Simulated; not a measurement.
# BH2 (doublet): correlated methods under varied settings at distance B1–H2 = 1.075 Å

What do other methods and options give for BH2 (doublet) at this geometry, and how long do they take?

The runs use an electronic-structure code, Gaussian basis; the settings change from run to run.

15 further runs of the same task are left out: 11 that didn't finish, 4 set aside as unsound or not needed.

### 1 The geometry

The geometry derives from a PBE0/def2-TZVP stationary point (not a proven minimum). One bond is set to the value named and the two fragments are kept rigid.

3 atoms, charge 0, spin multiplicity 2.

Atoms are counted from 1 here; the program's logs count them from 0.

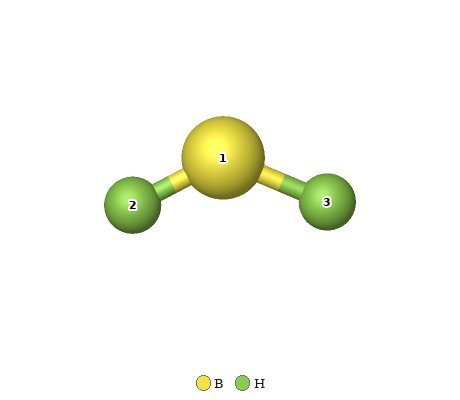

The geometry (boron yellow, hydrogen green); atoms are numbered from 1 in the order of the file.

### 2 MP2 on UHF/aug-cc-pVDZ

in.yaml

```yaml
crystal:
  periodic: [false, false, false]
  atoms:
    - {symbol: B, position_ang: [0.000000, -0.076102, -0.008260]}
    - {symbol: H, position_ang: [0.000000, 0.383288, -0.980158]}
    - {symbol: H, position_ang: [0.000000, 0.432971, 1.068748]}
basis:
  gaussian: {orbitals: aug-cc-pVDZ, point_charges: [{charge: 1.00, position_ang: [3.977, 0.741, 0.020]}]}
magnetization: {spin_polarized: true, initial_magnetization: 1}
correlation: {method: mp2, electrons: outside_noble_gas}
output: {forces: true}
```

Started as:

```sh
$ dft run in.yaml --threads 1 --pin off --events-out ev --progress --plain --max-ram 2393MiB
```

Output:

```text
Functional definition: HF
  name "HF"
  cite "Fock, Z. Phys. 61, 126 (1930) doi:10.1007/BF01340294"
  parent pbe
  exchange = exact_x
  correlation = 0
396 factors; integrals over basis functions are off by at most 9.8e-4 eV
mean field evaluation 1: about -699.8721 eV, gradient 7.2e0 eV
mean field evaluation 2: about -699.8714 eV, gradient 7.2e0 eV
mean field evaluation 4: about -700.5131 eV, gradient 6.0e-1 eV
mean field evaluation 8: about -700.5213 eV, gradient 1.8e-3 eV
mean field evaluation 16: about -700.5179 eV, gradient 2.8e-1 eV
mean field -700.52134233 eV, -25.7436845004 hartree, gradient 3.8e-6 eV, S^2 0.753735; 3 other end points of the search recorded, 0 dependent functions left out
1 core orbitals not correlated: weight in the atoms' cores, before any rotation towards them, 1.000 or more for the frozen orbitals, at most 0.000 for the correlated occupied ones
reference -700.52134233 eV, -25.7436845004 hartree; 3, 2 occupied and 37, 38 virtual orbitals, 396 factors
second order -1.85753721 eV of doubles, -0.00000000 eV of singles
the calculation of the forces begins
Total energy: -702.37887954 eV, -25.8119477337 hartree
Atom 0 at     0.000000    -0.076102    -0.008260 Å, force     0.139475    -1.850735     3.653804 eV/Å
Atom 1 at     0.000000     0.383288    -0.980158 Å, force    -0.097778     1.794263    -3.836192 eV/Å
Atom 2 at     0.000000     0.432971     1.068748 Å, force    -0.062378     0.071502     0.175239 eV/Å
Dipole moment:    -0.159338     0.084033    -0.021762 e Å
```

Wall time 0.24 s (1 thread of Arm Neoverse V2, shared host).

From the report: ⟨S²⟩ of the determinant 0.754 (pure doublet: 0.75).

### 3 BCCD(T) on UHF/def2-SVPD

in.yaml

```yaml
crystal:
  periodic: [false, false, false]
  atoms:
    - {symbol: B, position_ang: [0.000000, -0.076102, -0.008260]}
    - {symbol: H, position_ang: [0.000000, 0.383288, -0.980158]}
    - {symbol: H, position_ang: [0.000000, 0.432971, 1.068748]}
basis:
  gaussian: {orbitals: def2-SVPD}
magnetization: {spin_polarized: true, initial_magnetization: 1}
correlation: {method: bccd_t, electrons: outside_noble_gas}
accuracy: high
output: {forces: true}
```

Launched as before.

Output, shortened:

```text
Functional definition: HF
  name "HF"
  cite "Fock, Z. Phys. 61, 126 (1930) doi:10.1007/BF01340294"
  parent pbe
[...]
681 factors; integrals over basis functions are off by at most 2.6e-9 eV
[...]
mean field -699.97329637 eV, -25.7235441825 hartree, gradient 2.2e-8 eV, S^2 0.753462; 3 other end points of the search recorded, 0 dependent functions left out
determinant -699.97329637 eV, -25.7235441825 hartree, with singles and doubles -702.38147106 eV, -25.8120429701 hartree
determinant -698.68904472 eV, -25.6763488050 hartree, with singles and doubles -701.21666465 eV, -25.7692371241 hartree
1 core orbitals not correlated: weight in the atoms' cores, before any rotation towards them, 1.000 or more for the frozen orbitals, at most 0.000 for the correlated occupied ones
reference -699.97329637 eV, -25.7235441825 hartree; 3, 2 occupied and 32, 33 virtual orbitals, 681 factors
second order -1.87386855 eV of doubles, -0.00000000 eV of singles
cycle   1  -2.38912888 eV  change   -1.3e-1 eV  update   1.4e-2
[...]
cycle  19  -2.39578131 eV  change  -2.5e-10 eV  update  4.7e-10
perturbative correction -0.03546137 eV, -0.0013031811 hartree
[...]
Total energy: -702.40453904 eV, -25.8128907028 hartree
Atom 0 at     0.000000    -0.076102    -0.008260 Å, force     0.000000    -1.873830     3.678601 eV/Å
Atom 1 at     0.000000     0.383288    -0.980158 Å, force    -0.000000     1.804663    -3.889097 eV/Å
Atom 2 at     0.000000     0.432971     1.068748 Å, force    -0.000000     0.069167     0.210495 eV/Å
Dipole moment:    -0.000000     0.105706    -0.021805 e Å
```

Run time: 2.4 s. Hardware: 1 thread of Arm Neoverse V2, shared host.

From the report: ⟨S²⟩ of the determinant 0.753 (pure doublet: 0.75); correlation -2.4312 eV; largest double amplitude 0.05.

### 4 MRCISD+Q(relaxed)(1,2)/6-31++G**

in.yaml

```yaml
crystal:
  periodic: [false, false, false]
  atoms:
    - {symbol: B, position_ang: [0.000000, -0.076102, -0.008260]}
    - {symbol: H, position_ang: [0.000000, 0.383288, -0.980158]}
    - {symbol: H, position_ang: [0.000000, 0.432971, 1.068748]}
basis:
  gaussian: {orbitals: "6-31++G**"}
magnetization: {spin_polarized: false, initial_magnetization: 1}
correlation: {method: fic_mrcisd_q_relaxed, electrons: outside_noble_gas, active_space: {window: {electrons: 1, orbitals: 2}, states: [{multiplicity: 2, weights: [1, 0.5]}]}}
```

Same command.

Output, shortened:

```text
Functional definition: HF
  name "HF"
  cite "Fock, Z. Phys. 61, 126 (1930) doi:10.1007/BF01340294"
  parent pbe
[...]
493 factors; integrals over basis functions are off by at most 2.1e-7 eV
[...]
mean field -700.57291697 eV, -25.7455798333 hartree, gradient 3.1e-6 eV, S^2 0.750000; 2 other end points of the search recorded, 0 dependent functions left out
reference -700.57291697 eV, -25.7455798333 hartree; 4, 3 occupied and 27, 28 virtual orbitals, 493 factors
state -700.54015949 eV, -25.7443760182 hartree
state -699.12781645 eV, -25.6924733685 hartree
contracted CI cycle   1: correlation 0.00000000 eV, 0.0000000000 hartree, residual 1.32e1 eV
contracted CI cycle   2: correlation -2.28077359 eV, -0.0838168835 hartree, residual 1.82e0 eV
contracted CI cycle   3: correlation -2.32841510 eV, -0.0855676765 hartree, residual 3.85e-1 eV
[...]
contracted CI cycle   1: correlation 0.00000000 eV, 0.0000000000 hartree, residual 1.33e1 eV
contracted CI cycle   2: correlation -2.45829788 eV, -0.0903407807 hartree, residual 1.98e0 eV
contracted CI cycle   3: correlation -2.52533791 eV, -0.0928044565 hartree, residual 4.94e-1 eV
contracted CI cycle   4: correlation -2.53056995 eV, -0.0929967303 hartree, residual 1.38e-1 eV
contracted CI cycle   5: correlation -2.53089412 eV, -0.0930086435 hartree, residual 3.72e-2 eV
contracted CI cycle   6: correlation -2.53091734 eV, -0.0930094967 hartree, residual 1.17e-2 eV
contracted CI cycle   7: correlation -2.53092000 eV, -0.0930095943 hartree, residual 4.04e-3 eV
contracted CI cycle   8: correlation -2.53092034 eV, -0.0930096070 hartree, residual 1.25e-3 eV
contracted CI cycle   9: correlation -2.53092038 eV, -0.0930096084 hartree, residual 4.51e-4 eV
state -699.12781645 eV, -25.6924733685 hartree; corrected -701.79533422 eV, -25.7905028385 hartree
Total energy: -702.57665881 eV, -25.8192159878 hartree
```

Wall time 0.36 s (1 thread of Arm Neoverse V2, shared host).

From the report: 1 determinant; active occupations (of the averaged states) 0.67, 0.33.

### 5 MRCISD+Q(relaxed)(1,5)/cc-pVDZ

in.yaml

```yaml
crystal:
  periodic: [false, false, false]
  atoms:
    - {symbol: B, position_ang: [0.000000, -0.076102, -0.008260]}
    - {symbol: H, position_ang: [0.000000, 0.383288, -0.980158]}
    - {symbol: H, position_ang: [0.000000, 0.432971, 1.068748]}
basis:
  gaussian: {orbitals: cc-pVDZ}
magnetization: {spin_polarized: false, initial_magnetization: 1}
hamiltonian: {pseudopotentials: {relativity: scalar}}
correlation: {method: fic_mrcisd_q_relaxed, electrons: outside_noble_gas, active_space: {window: {electrons: 1, orbitals: 5}, states: [{multiplicity: 2, weights: [0.5, 1, 1, 0.5]}]}}
```

Launched as before.

Output, shortened:

```text
Functional definition: HF
  name "HF"
  cite "Fock, Z. Phys. 61, 126 (1930) doi:10.1007/BF01340294"
  parent pbe
[...]
416 factors; integrals over basis functions are off by at most 1.4e-7 eV
[...]
mean field -700.68533580 eV, -25.7497111492 hartree, gradient 1.8e-6 eV, S^2 0.750000; 2 other end points of the search recorded, 0 dependent functions left out
reference -700.68533580 eV, -25.7497111492 hartree; 4, 3 occupied and 20, 21 virtual orbitals, 416 factors
state -700.47840772 eV, -25.7421066822 hartree
state -699.24142436 eV, -25.6966483822 hartree
state -692.20171575 eV, -25.4379438627 hartree
state -691.23805816 eV, -25.4025300995 hartree
contracted CI cycle   1: correlation 0.00000000 eV, 0.0000000000 hartree, residual 1.22e1 eV
contracted CI cycle   2: correlation -2.41792458 eV, -0.0888570894 hartree, residual 1.80e0 eV
contracted CI cycle   3: correlation -2.48308132 eV, -0.0912515554 hartree, residual 4.39e-1 eV
[...]
contracted CI cycle  54: correlation -2.40159365 eV, -0.0882569389 hartree, residual 1.05e-4 eV
contracted CI cycle  55: correlation -2.40159365 eV, -0.0882569389 hartree, residual 1.04e-4 eV
contracted CI cycle  56: correlation -2.40159370 eV, -0.0882569407 hartree, residual 6.35e-3 eV
contracted CI cycle  57: correlation -2.40159365 eV, -0.0882569389 hartree, residual 1.66e-4 eV
contracted CI cycle  58: correlation -2.40159365 eV, -0.0882569389 hartree, residual 5.65e-5 eV
contracted CI cycle  59: correlation -2.40159365 eV, -0.0882569389 hartree, residual 2.88e-5 eV
contracted CI cycle  60: correlation -2.40159365 eV, -0.0882569389 hartree, residual 1.13e-4 eV
contracted CI cycle  61: correlation -2.40159365 eV, -0.0882569389 hartree, residual 1.97e-5 eV
state -691.23805816 eV, -25.4025300995 hartree; corrected -693.89559724 eV, -25.5001928593 hartree
WARN: 1 active orbitals are nearly empty or full. The corrections depend on them more than the energy does, and are more stable in an active space without them
Total energy: -698.51894478 eV, -25.6700977473 hartree
Relativity: scalar
```

Wall time 1.3 s (1 thread of Arm Neoverse V2, shared host).

From the report: 4 determinants; active occupations (of the averaged states) 0.33, 0.33, 0.17, 0.17, 0.00. The report marks this result as in doubt.

### 6 CCSDT(Q)/B on ROHF/aug-cc-pVDZ

in.yaml

```yaml
crystal:
  periodic: [false, false, false]
  atoms:
    - {symbol: B, position_ang: [0.000000, -0.076102, -0.008260]}
    - {symbol: H, position_ang: [0.000000, 0.383288, -0.980158]}
    - {symbol: H, position_ang: [0.000000, 0.432971, 1.068748]}
basis:
  gaussian: {orbitals: aug-cc-pVDZ}
magnetization: {spin_polarized: false, initial_magnetization: 1}
correlation: {method: ccsdt_q_b, electrons: valence, diis_vectors: 2}
```

Launched as before.

Output:

```text
Functional definition: HF
  name "HF"
  cite "Fock, Z. Phys. 61, 126 (1930) doi:10.1007/BF01340294"
  parent pbe
  exchange = exact_x
  correlation = 0
656 factors; integrals over basis functions are off by at most 1.2e-7 eV
mean field evaluation 1: about -699.8879 eV, gradient 8.7e0 eV
mean field evaluation 2: about -699.8872 eV, gradient 8.7e0 eV
mean field evaluation 4: about -700.5338 eV, gradient 5.0e-1 eV
mean field evaluation 8: about -700.5395 eV, gradient 1.4e-3 eV
mean field evaluation 16: about -695.2478 eV, gradient 1.2e1 eV
mean field evaluation 32: about -700.5379 eV, gradient 2.9e-1 eV
mean field evaluation 64: about -699.1668 eV, gradient 3.0e-4 eV
mean field -700.53945348 eV, -25.7443500727 hartree, gradient 2.5e-6 eV, S^2 0.750000; 5 other end points of the search recorded, 0 dependent functions left out
mean field evaluation 96: about -700.5766 eV, gradient 1.3e-4 eV
determinant -700.53945348 eV, -25.7443500727 hartree, with singles and doubles -702.97248295 eV, -25.8337622565 hartree
determinant -699.16681748 eV, -25.6939066303 hartree, with singles and doubles -701.80435561 eV, -25.7908343684 hartree
1 core orbitals not correlated: weight in the atoms' cores, before any rotation towards them, 1.000 or more for the frozen orbitals, at most 0.000 for the correlated occupied ones
reference -700.53945348 eV, -25.7443500727 hartree; 3, 2 occupied and 37, 38 virtual orbitals, 656 factors
second order -1.86367400 eV of doubles, -0.02327125 eV of singles
cycle   1  -2.28053876 eV  change   -3.9e-1 eV  update   4.4e-2
cycle   2  -2.46002398 eV  change   -1.8e-1 eV  update   1.8e-2
cycle   3  -2.46975133 eV  change   -9.7e-3 eV  update   5.5e-3
cycle   4  -2.47174995 eV  change   -2.0e-3 eV  update   2.0e-3
cycle   5  -2.47168387 eV  change    6.6e-5 eV  update   7.7e-4
cycle   6  -2.47147533 eV  change    2.1e-4 eV  update   3.6e-4
cycle   7  -2.47124758 eV  change    2.3e-4 eV  update   1.7e-4
cycle   8  -2.47112424 eV  change    1.2e-4 eV  update   8.4e-5
cycle   9  -2.47105845 eV  change    6.6e-5 eV  update   4.6e-5
cycle  10  -2.47103321 eV  change    2.5e-5 eV  update   2.5e-5
cycle  11  -2.47102450 eV  change    8.7e-6 eV  update   1.4e-5
cycle  12  -2.47102202 eV  change    2.5e-6 eV  update   8.1e-6
cycle  13  -2.47102199 eV  change    2.2e-8 eV  update   4.4e-6
cycle  14  -2.47102234 eV  change   -3.5e-7 eV  update   2.5e-6
cycle  15  -2.47102261 eV  change   -2.6e-7 eV  update   1.4e-6
cycle  16  -2.47102279 eV  change   -1.9e-7 eV  update   8.2e-7
cycle  17  -2.47102294 eV  change   -1.5e-7 eV  update   5.0e-7
perturbative correction -0.00049950 eV, -0.0000183564 hartree
Total energy: -703.01097592 eV, -25.8351768472 hartree
```

Wall time 5.5 s (1 thread of Arm Neoverse V2, shared host).

From the report: correlation -2.4715 eV; T1 0.015; largest double amplitude 0.03.

### 7 The runs in one table

Where basis and cores are those of an earlier FCI/aug-cc-pVDZ run (-703.0111 eV), and the state is the same kind, the miss against it is given. † marks a result that the program doubts.

```tsv
level	correlated	functions	energy (eV)	from FCI (meV)	time
MP2 on UHF/aug-cc-pVDZ (beside a point charge)	outside noble gas	41	-702.3789		0.24 s
BCCD(T) on UHF/def2-SVPD	outside noble gas	36	-702.4045		2.4 s
MRCISD+Q(relaxed)(1,2)/6-31++G** (mean of several states)	outside noble gas	31	-702.5767		0.36 s
MRCISD+Q(relaxed)(1,5)/cc-pVDZ (mean of several states, relativity set) †	outside noble gas	24	-698.5189		1.3 s
CCSDT(Q)/B on ROHF/aug-cc-pVDZ	valence	41	-703.0110	0.1	5.5 s
```

### 8 Summary of results

| quantity | value |
| --- | --- |
| runs | 5 |
| quickest | MP2 on UHF/aug-cc-pVDZ (beside a point charge), 0.24 s |
| slowest | CCSDT(Q)/B on ROHF/aug-cc-pVDZ, 5.5 s |

In words: Total energies in different bases, with other cores or another treatment of relativity can't be set against each other. CCSDT(Q)/B on ROHF/aug-cc-pVDZ took 23 times as long as MP2 on UHF/aug-cc-pVDZ (beside a point charge); the jobs differ in more than the method.
